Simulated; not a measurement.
# ZnSe (Stilleite, F-43m): ε0 along the axis against strain, fitted and tested on a withheld row

System: ZnSe (Stilleite, F-43m), 1 Zn and 1 Se in the cell. From the study “ZnSe (Stilleite, F-43m): modes against biaxial strain in the (001) plane”.

Method: DFT PBE, scalar-relativistic, plane waves, PAW; PAW set soft_1. Settings shared by all rows: cutoff 420 eV. Only the zone centre was solved, so an instability at another wavevector cannot show here.

Stress is positive in compression; energies are extrapolated to zero smearing, and E0 is that at rest; the axis is the normal of the plane; the edges not held and the atoms are relaxed in each cell.

The table, with one value held back:

```
strain (%)  ε0 along the axis
        -4                  ?
        -3             10.894
        -2             10.839
        -1             10.797
         0             10.763
         1             10.745
         2             10.736
         3             10.739
         4             10.753
```

Q: What ε0 along the axis should the row at strain = -4 % hold? Fit a suitable law to the other rows.

**Law.** No simple law fixes how ε0 follows the strain; it is smooth while the state stays the same, so a cubic is fitted. In symbols, ε0 = c0 + c1 x + c2 x² + c3 x³, x in %.

**Fit.** Least squares on 8 rows gives c0 = 10.7644, c1 = -0.025728, c2 = 0.0057846 and c3 = -1.5152e-5.

```
strain (%)  computed      fit  computed − fit
        -3    10.894  10.8941         -0.0001
        -2    10.839  10.8391         -0.0001
        -1    10.797  10.7959          0.0011
         0    10.763  10.7644         -0.0014
         1    10.745  10.7444          0.0006
         2    10.736  10.7360          0.0000
         3    10.739  10.7389          0.0001
         4    10.753  10.7531         -0.0001
```

At zero strain ε0 changes by -0.239 % for each percent of strain.

**Prediction.** At strain = -4 % the law predicts 10.9608. The computed value is 10.962, 0.0012 above the prediction (under 0.1 % of it). The row lies beyond the fitted rows, so this is an extrapolation. The miss is 1.8 times the rms residual of the fit, 0.0007.

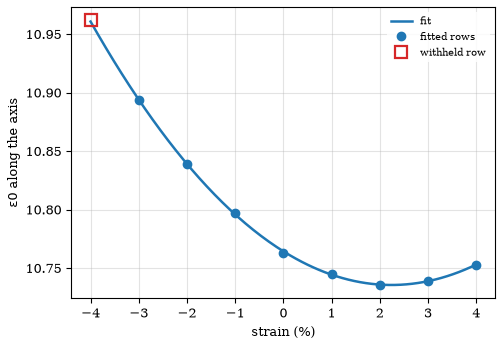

The rows, the fitted law and the withheld row.

Measured cost of this study's runs, whether or not they are used above (PBE, ZnSe, 2 atoms, cutoff 420 eV), all on 4 threads of AMD EPYC (Zen 3), shared host:

| run | k-mesh | runs | wall time |
| --- | --- | --- | --- |
| cell relaxation | 8×8×8 | 1 | 9.2 s |
| cell relaxation | 12×12×12 | 9 | 7.6 to 31 s each |
| DFPT phonons | 12×12×12 | 9 | 1.9 to 6.4 min each |

[Logs are printed without paths, hosts, clocks, repeated set-up lines and the standing remarks that a program may print on its own settings, such as how far it seeks lower states.]

[Hosts, paths, dates, database ids (printed as entryN), source tags and the programs' standing remarks are cut or masked in the printed files.]
